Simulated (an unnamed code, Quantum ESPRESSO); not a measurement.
# AgCl (Chlorargyrite): modes at Γ and the response to a field, part 2 of 3

Aim: the zone-centre modes of AgCl (Chlorargyrite).

Quantum ESPRESSO 7.5; DFT PBE, scalar-relativistic, plane waves, PseudoDojo norm-conserving pseudopotentials.

So far. Step 2 (A first look): A gap of 0.91 eV opens on this mesh, so the crystal is taken as an insulator; the start stands at 3.8 GPa. Step 4 (Ground state): The cell stands at 0.17 GPa, close enough for phonons. The relaxed cell has a = 5.600 Å (conventional setting).

The database entry behind the starting cell differs from later determinations by our own check (an axis about 1.4 % short against later determinations), so it need not match the best structure at ambient conditions.

## 5. Zone-centre response

At q = 0 one unit cell holds all displacements; symmetry groups them into irreducible representations that are solved one by one. The response to a field gives ε∞ and the Born charges, which polar modes need.

ph.in reads:

```
phonons
&inputph
   prefix = 'x'
   outdir = './tmp'
   fildyn = 'g.dyn'
   tr2_ph = 1.0d-18
   epsil = .true.
/
0.000000000 0.000000000 0.000000000
```

Started as:

```console
OMP_NUM_THREADS=1 mpirun -n 4 ph.x -nk 4 -in ph.in > ph.out
```

The program printed:

```text
[banners, grids, parts of the stress and lines that vanish by symmetry left out]
[banner, memory and clock lines left out]
Program PHONON v.7.5

     ./tmp/x.save/

     IMPORTANT: XC functional enforced from input :
     Exchange-correlation= PBE
                           (   1   4   3   4   0   0   0)
     Any further DFT definition will be discarded
     Please, verify this is what you really want

     G-vector sticks info

     Reading collected, re-writing distributed wavefunctions in ./tmp/

     Number and degeneracy of irreps per q-point
       N         xq(1)         xq(2)         xq(3)   N irreps
       1   0.000000000   0.000000000   0.000000000       2
        3   3

     Calculation of q =    0.0000000   0.0000000   0.0000000

     phonons

     bravais-lattice index     =            0
     lattice parameter (alat)  =       7.4828  a.u.
     unit-cell volume          =     296.2642 (a.u.)^3
     number of atoms/cell      =            2
     number of atomic types    =            2
     kinetic-energy cut-off    =      82.0000  Ry
     charge density cut-off    =     328.0000  Ry
     convergence threshold     =      1.0E-18
     beta                      =       0.7000
     number of iterations used =            4
     Exchange-correlation= PBE
                           (   1   4   3   4   0   0   0)

     celldm(1)=    7.48281  celldm(2)=    0.00000  celldm(3)=    0.00000
     celldm(4)=    0.00000  celldm(5)=    0.00000  celldm(6)=    0.00000

     crystal axes: (cart. coord. in units of alat)
               a(1) = ( -0.7071  0.0000  0.7071 )
               a(2) = (  0.0000  0.7071  0.7071 )
               a(3) = ( -0.7071  0.7071  0.0000 )

     reciprocal axes: (cart. coord. in units 2 pi/alat)
               b(1) = ( -0.7071 -0.7071  0.7071 )
               b(2) = (  0.7071  0.7071  0.7071 )
               b(3) = ( -0.7071  0.7071 -0.7071 )

     Atoms inside the unit cell:

     Cartesian axes

     site n.  atom      mass           positions (alat units)
        1  Ag    107.8682   tau(    1) = (    0.00000    0.00000    0.00000  )
        2  Cl     35.4500   tau(    2) = (   -0.70711    0.70711    0.70711  )

     Computing dynamical matrix for
                    q = (   0.0000000   0.0000000   0.0000000 )

     49 Sym.Ops. (with q -> -q+G )

     G cutoff =  465.2041  (  29627 G-vectors)     FFT grid: ( 45, 45, 45)
     number of k points=    29
                       cart. coord. in units 2pi/alat
        k(    1) = (   0.0000000   0.0000000   0.0000000), wk =   0.0039062
        k(    2) = (  -0.0883883   0.0883883  -0.0883883), wk =   0.0312500
        k(    3) = (  -0.1767767   0.1767767  -0.1767767), wk =   0.0312500
        [... further k-points left out ...]

     PseudoPot. # 1 for Ag read from file:
     ./pseudo/Ag.upf
     Pseudo is Norm-conserving + core correction, Zval = 19.0
     Using radial grid of 1538 points,  6 beta functions with:
                l(1) =   0
                l(2) =   0
                l(3) =   1
                l(4) =   1
                l(5) =   2
                l(6) =   2

     PseudoPot. # 2 for Cl read from file:
     ./pseudo/Cl.upf
     Pseudo is Norm-conserving + core correction, Zval =  7.0
     Using radial grid of 1028 points,  6 beta functions with:
                l(1) =   0
                l(2) =   0
                l(3) =   1
                l(4) =   1
                l(5) =   2
                l(6) =   2

     Mode symmetry, O_h (m-3m)  point group:

     Electric field:
     Dielectric constant
     Born effective charges as d Force / d E

     Atomic displacements:
     There are    2 irreducible representations

     Representation     1      3 modes -  To be done

     Representation     2      3 modes -  To be done

     Alpha used in Ewald sum =   2.8000

     Electric Fields Calculation

      thresh= 1.000E-02 alpha_mix =  0.700 |ddv_scf|^2 =  6.624E-08

      thresh= 2.574E-05 alpha_mix =  0.700 |ddv_scf|^2 =  8.914E-09

      thresh= 9.441E-06 alpha_mix =  0.700 |ddv_scf|^2 =  3.327E-10

      thresh= 1.824E-06 alpha_mix =  0.700 |ddv_scf|^2 =  3.545E-11

      thresh= 5.954E-07 alpha_mix =  0.700 |ddv_scf|^2 =  2.886E-13

      thresh= 5.372E-08 alpha_mix =  0.700 |ddv_scf|^2 =  8.223E-15

      thresh= 9.068E-09 alpha_mix =  0.700 |ddv_scf|^2 =  1.104E-16

      thresh= 1.051E-09 alpha_mix =  0.700 |ddv_scf|^2 =  6.031E-18

      thresh= 2.456E-10 alpha_mix =  0.700 |ddv_scf|^2 =  5.310E-20

     End of electric fields calculation

          Dielectric constant in cartesian axis

          (       5.001804423      -0.000000000      -0.000000000 )
          (      -0.000000000       5.001804423       0.000000000 )
          (      -0.000000000       0.000000000       5.001804423 )

          Effective charges (d Force / dE) in cartesian axis without acoustic sum rule applied (asr)

           atom    1  Ag    Mean Z*:        1.45381
      Ex  (        1.45381       -0.00000       -0.00000 )
      Ey  (       -0.00000        1.45381        0.00000 )
      Ez  (       -0.00000        0.00000        1.45381 )
           atom    2  Cl    Mean Z*:       -1.45558
      Ex  (       -1.45558       -0.00000       -0.00000 )
      Ey  (       -0.00000       -1.45558        0.00000 )
      Ez  (       -0.00000        0.00000       -1.45558 )

          Effective charges Sum: Mean:       -0.00176
             -0.00176       -0.00000       -0.00000
             -0.00000       -0.00176        0.00000
             -0.00000        0.00000       -0.00176

          Effective charges (d Force / dE) in cartesian axis with asr applied:
           atom    1  Ag    Mean Z*:        1.45469
      E*x (        1.45469       -0.00000       -0.00000 )
      E*y (       -0.00000        1.45469        0.00000 )
      E*z (       -0.00000        0.00000        1.45469 )
           atom    2  Cl    Mean Z*:       -1.45469
      E*x (       -1.45469        0.00000        0.00000 )
      E*y (        0.00000       -1.45469       -0.00000 )
      E*z (        0.00000       -0.00000       -1.45469 )

     Representation #   1 modes #   1   2   3

     Self-consistent Calculation

      thresh= 1.000E-02 alpha_mix =  0.700 |ddv_scf|^2 =  2.328E-07

      thresh= 4.825E-05 alpha_mix =  0.700 |ddv_scf|^2 =  3.832E-08

      thresh= 1.958E-05 alpha_mix =  0.700 |ddv_scf|^2 =  3.269E-10

      thresh= 1.808E-06 alpha_mix =  0.700 |ddv_scf|^2 =  4.452E-12

      thresh= 2.110E-07 alpha_mix =  0.700 |ddv_scf|^2 =  1.560E-13

[...]
End of self-consistent calculation

     Convergence has been achieved

     Representation #   2 modes #   4   5   6

     Self-consistent Calculation

[...]
thresh= 8.627E-05 alpha_mix =  0.700 |ddv_scf|^2 =  3.661E-09

      thresh= 6.050E-06 alpha_mix =  0.700 |ddv_scf|^2 =  1.431E-10

      thresh= 1.196E-06 alpha_mix =  0.700 |ddv_scf|^2 =  2.604E-13

      thresh= 5.103E-08 alpha_mix =  0.700 |ddv_scf|^2 =  1.096E-14

      thresh= 1.047E-08 alpha_mix =  0.700 |ddv_scf|^2 =  7.735E-17

      thresh= 8.795E-10 alpha_mix =  0.700 |ddv_scf|^2 =  4.738E-18

      thresh= 2.177E-10 alpha_mix =  0.700 |ddv_scf|^2 =  2.512E-20

     End of self-consistent calculation

     Convergence has been achieved

     Number of q in the star =    1
     List of q in the star:
          1   0.000000000   0.000000000   0.000000000

          Dielectric constant in cartesian axis

          (       5.001804423      -0.000000000      -0.000000000 )
          (      -0.000000000       5.001804423       0.000000000 )
          (      -0.000000000       0.000000000       5.001804423 )

          Effective charges (d Force / dE) in cartesian axis without acoustic sum rule applied (asr)

           atom    1  Ag    Mean Z*:        1.45381
      Ex  (        1.45381       -0.00000       -0.00000 )
      Ey  (       -0.00000        1.45381        0.00000 )
      Ez  (       -0.00000        0.00000        1.45381 )
           atom    2  Cl    Mean Z*:       -1.45558
      Ex  (       -1.45558       -0.00000       -0.00000 )
      Ey  (       -0.00000       -1.45558        0.00000 )
      Ez  (       -0.00000        0.00000       -1.45558 )

          Effective charges Sum: Mean:       -0.00176
             -0.00176       -0.00000       -0.00000
             -0.00000       -0.00176        0.00000
             -0.00000        0.00000       -0.00176

          Effective charges (d Force / dE) in cartesian axis with asr applied:
           atom    1  Ag    Mean Z*:        1.45469
      E*x (        1.45469       -0.00000       -0.00000 )
      E*y (       -0.00000        1.45469        0.00000 )
      E*z (       -0.00000        0.00000        1.45469 )
           atom    2  Cl    Mean Z*:       -1.45469
      E*x (       -1.45469        0.00000        0.00000 )
      E*y (        0.00000       -1.45469       -0.00000 )
      E*z (        0.00000       -0.00000       -1.45469 )

     Diagonalizing the dynamical matrix

     q = (    0.000000000   0.000000000   0.000000000 )

 **************************************************************************
     freq (    1) =       0.066238 [THz] =       2.209450 [cm-1]
     freq (    2) =       0.066238 [THz] =       2.209450 [cm-1]
     freq (    3) =       0.066238 [THz] =       2.209450 [cm-1]
     freq (    4) =       2.856420 [THz] =      95.279904 [cm-1]
     freq (    5) =       2.856420 [THz] =      95.279904 [cm-1]
     freq (    6) =       2.856420 [THz] =      95.279904 [cm-1]
 **************************************************************************

     Mode symmetry, O_h (m-3m)  point group:

     freq (   1-   3) =          2.2  [cm-1]   --> T_1u G_15  G_4- I
     freq (   4-   6) =         95.3  [cm-1]   --> T_1u G_15  G_4- I
```

Hardware: 4 MPI ranks of Arm Neoverse V1, shared host.

Numbers from this step:

```
miss of the charge sum rule                                       : 0.001770 e
largest acoustic frequency at the zone centre before the sum rule : 2.21 cm⁻¹
highest optical zone-centre mode (no LO-TO term)                  : 95.28 cm⁻¹
lowest optical zone-centre mode                                   : 95.28 cm⁻¹
mean high-frequency dielectric constant                           : 5.002
largest Born charge in size (third of the trace)                  : 1.456 e
```

Born charge (rows field, columns displacement), before the sum rule (e), principal values of the symmetric part by kind of site:

| atom | atoms with these values | low | middle | high | mean |
| --- | --- | --- | --- | --- | --- |
| Ag1 | 1 | 1.45 | 1.45 | 1.45 | 1.45 |
| Cl2 | 1 | -1.46 | -1.46 | -1.46 | -1.46 |

In full for Ag1:

```
1.45 0.00 0.00
0.00 1.45 0.00
0.00 0.00 1.45
```

High-frequency dielectric tensor:

```
5.00 0.00 0.00
0.00 5.00 0.00
0.00 0.00 5.00
```

The acoustic modes at Γ come out as far as 2.2 cm⁻¹ from zero, where they should vanish, a small numerical error; the Born charges miss their sum rule by 0.0018 e, which is good.

## 6. Zone-centre analysis

A rigid shift of the crystal must cost nothing, but grids and finite bases break this; the acoustic sum rule is imposed before the matrix is diagonalised again. With Born charges the intensities follow, and the static dielectric tensor.

dynmat.in reads:

```
&input
   fildyn = 'g.dyn'
   asr = 'simple'
   fileig = 'dynmat.eig'
   lperm = .true.
/
```

Started as:

```console
dynmat.x -in dynmat.in > dynmat.out
```

The program printed:

```text
[banner, memory and clock lines left out]
Program DYNMAT v.7.5

     Reading Dynamical Matrix from file g.dyn
     ...Force constants read
     ...epsilon and Z* read
     A direction for q was not specified:TO-LO splitting will be absent

     Polarizability (A^3 units)
     multiply by 0.428461 for Clausius-Mossotti correction
        13.980689   -0.000000   -0.000000
        -0.000000   13.980689    0.000000
        -0.000000    0.000000   13.980689

     IR activities are in (D/A)^2/amu units

# mode   [cm-1]    [THz]      IR
    1     -0.00   -0.0000    0.0000
    2      0.00    0.0000    0.0000
    3      0.00    0.0000    0.0000
    4     95.30    2.8569    1.8298
    5     95.30    2.8569    1.8298
    6     95.30    2.8569    1.8298

Electronic dielectric permittivity tensor (relative, adimensional)
         5.001804   -0.000000   -0.000000
        -0.000000    5.001804    0.000000
        -0.000000    0.000000    5.001804

 ... with zone-center polar mode contributions
        14.790259    0.000000    0.000000
         0.000000   14.790259    0.000000
         0.000000    0.000000   14.790259
```

This step gave:

```yaml
highest_optical_zone_centre_mode_no_lo_to_term: 95.3 cm⁻¹
lowest_optical_zone_centre_mode: 95.3 cm⁻¹
mean_static_dielectric_constant: 14.79
```

Unit eigenvectors of the mass-weighted matrix after the sum rule; no LO-TO term. Modes at Γ, with each element's share of the kinetic energy:

| mode | frequency (cm⁻¹) | symmetry | Ag % | Cl % |
| --- | --- | --- | --- | --- |
| 1 | 0.0 | acoustic | 75 | 25 |
| 2 | 0.0 | acoustic | 75 | 25 |
| 3 | 0.0 | acoustic | 75 | 25 |
| 4 | 95.3 | T1u | 25 | 75 |
| 5 | 95.3 | T1u | 25 | 75 |
| 6 | 95.3 | T1u | 25 | 75 |

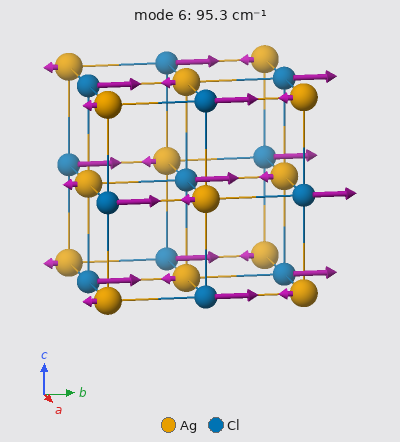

Displacement patterns of mode 6 at Γ; arrows are exaggerated. Some periodic images of atoms are drawn too.

Degenerate modes summed, no LO-TO term. Infrared lines, with heights relative to the strongest:

| position (cm⁻¹) | lines merged | label | IR intensity, relative |
| --- | --- | --- | --- |
| 95 | 3 | T1u | 100 |

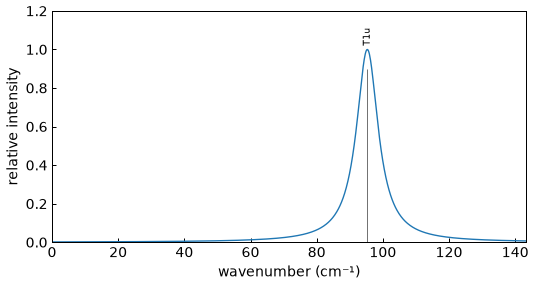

The infrared spectrum, broadened with Lorentzians of width 8 cm⁻¹; bars mark the lines.

Static dielectric tensor (ions relaxed, fixed cell):

```
14.79  0.00  0.00
 0.00 14.79  0.00
 0.00  0.00 14.79
```

The rule moves no optical mode by more than 0.1 cm⁻¹.

## 7. Sum rules set otherwise: a sum rule for molecules or wires on a crystal

This rule also removes rotations, which suits molecules and not a crystal; it is tried to see the harm.

dynmat.in reads:

```
&input
   fildyn = 'g.dyn'
   asr = 'zero-dim'
   fileig = 'dynmat.eig'
   lperm = .true.
/
```

Started as:

```console
dynmat.x -in dynmat.in > dynmat.out
```

The program printed:

```text
[banner, memory and clock lines left out]
Program DYNMAT v.7.5

     Reading Dynamical Matrix from file g.dyn
     ...Force constants read
     ...epsilon and Z* read
     Acoustic Sum Rule: || Z*(ASR) - Z*(orig)|| =    2.909387E+00
     Acoustic Sum Rule: ||dyn(ASR) - dyn(orig)||=    5.190980E-02
     A direction for q was not specified:TO-LO splitting will be absent

     Polarizability (A^3 units)
     multiply by 0.428461 for Clausius-Mossotti correction
        13.980689   -0.000000   -0.000000
        -0.000000   13.980689    0.000000
        -0.000000    0.000000   13.980689

     IR activities are in (D/A)^2/amu units

# mode   [cm-1]    [THz]      IR
    1     -0.00   -0.0000    0.0000
    2     -0.00   -0.0000    0.0000
    3      0.00    0.0000    0.0000
    4      0.00    0.0000    0.0000
    5      0.00    0.0000    0.0000
    6     95.33    2.8580    1.8298

Electronic dielectric permittivity tensor (relative, adimensional)
         5.001804   -0.000000   -0.000000
        -0.000000    5.001804    0.000000
        -0.000000    0.000000    5.001804

 ... with zone-center polar mode contributions
         8.262266   -3.260462   -3.260462
        -3.260462    8.262266    3.260462
        -3.260462    3.260462    8.262266
```

The program raised no error, yet the settings are not those of a careful run.

The fault: a sum rule for molecules or wires on a crystal; 2 optical modes are projected out to zero frequency, as if they were rotations, and the static dielectric tensor is spoilt.

For a crystal the rule has to be 'simple' or 'crystal'.

Zone-centre frequencies as printed; negative means imaginary. Modes:

| mode | frequency (cm⁻¹) |
| --- | --- |
| 1 | 0 |
| 2 | 0 |
| 3 | 0 |
| 4 | 0 |
| 5 | 0 |
| 6 | 95.33 |

## 8. Sum rules set otherwise (asr no)

Without the rule the raw error of the acoustic modes shows.

dynmat.in reads:

```
&input
   fildyn = 'g.dyn'
   asr = 'no'
   fileig = 'dynmat.eig'
   lperm = .true.
/
```

Started as:

```console
dynmat.x -in dynmat.in > dynmat.out
```

The program printed:

```text
[banner, memory and clock lines left out]
Program DYNMAT v.7.5

     Reading Dynamical Matrix from file g.dyn
     ...Force constants read
     ...epsilon and Z* read
     A direction for q was not specified:TO-LO splitting will be absent

     Polarizability (A^3 units)
     multiply by 0.428461 for Clausius-Mossotti correction
        13.980689   -0.000000   -0.000000
        -0.000000   13.980689    0.000000
        -0.000000    0.000000   13.980689

     IR activities are in (D/A)^2/amu units

# mode   [cm-1]    [THz]      IR
    1      2.21    0.0662    0.0000
    2      2.21    0.0662    0.0000
    3      2.21    0.0662    0.0000
    4     95.28    2.8564    1.8309
    5     95.28    2.8564    1.8309
    6     95.28    2.8564    1.8309

Electronic dielectric permittivity tensor (relative, adimensional)
         5.001804   -0.000000   -0.000000
        -0.000000    5.001804    0.000000
        -0.000000    0.000000    5.001804

 ... with zone-center polar mode contributions
        14.799786    0.000000    0.000000
         0.000000   14.799786    0.000000
         0.000000    0.000000   14.799786
```

Hardware: 1 thread.

Numbers from this step:

| Quantity | Value |
| --- | --- |
| highest optical zone-centre mode (no LO-TO term) | 95.28 cm⁻¹ |
| lowest optical zone-centre mode | 95.28 cm⁻¹ |
| mean static dielectric constant | 14.80 |

Zone-centre frequencies as printed; negative means imaginary. Modes:

| mode | frequency (cm⁻¹) |
| --- | --- |
| 1 | 2.21 |
| 2 | 2.21 |
| 3 | 2.21 |
| 4 | 95.28 |
| 5 | 95.28 |
| 6 | 95.28 |

Against the first rule no mode moves by more than 2.3 cm⁻¹.

## 9. The LO-TO splitting (1 0 0)

A longitudinal polar mode sets up a macroscopic field that stiffens it; the term hangs on the direction from which q goes to zero.

dynmat.in reads:

```
&input
   fildyn = 'g.dyn'
   asr = 'simple'
   fileig = 'dynmat.eig'
   q(1) = 1.0
   q(2) = 0.0
   q(3) = 0.0
/
```

Started as:

```console
dynmat.x -in dynmat.in > dynmat.out
```

The program printed:

```text
[banner, memory and clock lines left out]
Program DYNMAT v.7.5

     Reading Dynamical Matrix from file g.dyn
     ...Force constants read
     ...epsilon and Z* read

     Polarizability (A^3 units)
     multiply by 0.428461 for Clausius-Mossotti correction
        13.980689   -0.000000   -0.000000
        -0.000000   13.980689    0.000000
        -0.000000    0.000000   13.980689

     IR activities are in (D/A)^2/amu units

# mode   [cm-1]    [THz]      IR
    1     -0.00   -0.0000    0.0000
    2      0.00    0.0000    0.0000
    3      0.00    0.0000    0.0000
    4     95.30    2.8569    1.8298
    5     95.30    2.8569    1.8298
    6    163.87    4.9128    1.8298
```

This step gave:

```yaml
highest_mode_moved_by_the_lo_to_term: 163.9 cm⁻¹
```

Zone-centre frequencies as printed; negative means imaginary. Modes:

| mode | frequency (cm⁻¹) |
| --- | --- |
| 1 | 0 |
| 2 | 0 |
| 3 | 0 |
| 4 | 95.3 |
| 5 | 95.3 |
| 6 | 163.9 |

The field moves one mode, from 95 to 164 cm⁻¹; the others stay.

(Continued in part 3 of 3.)

[Host names and launcher messages were left out of these logs when they were recorded.]

[Logs are printed without paths, hosts, clocks, repeated set-up lines and the standing remarks that a program may print on its own settings, such as how far it seeks lower states.]

[Hosts, paths, dates, database ids (printed as entryN), source tags and the programs' standing remarks are cut or masked in the printed files.]
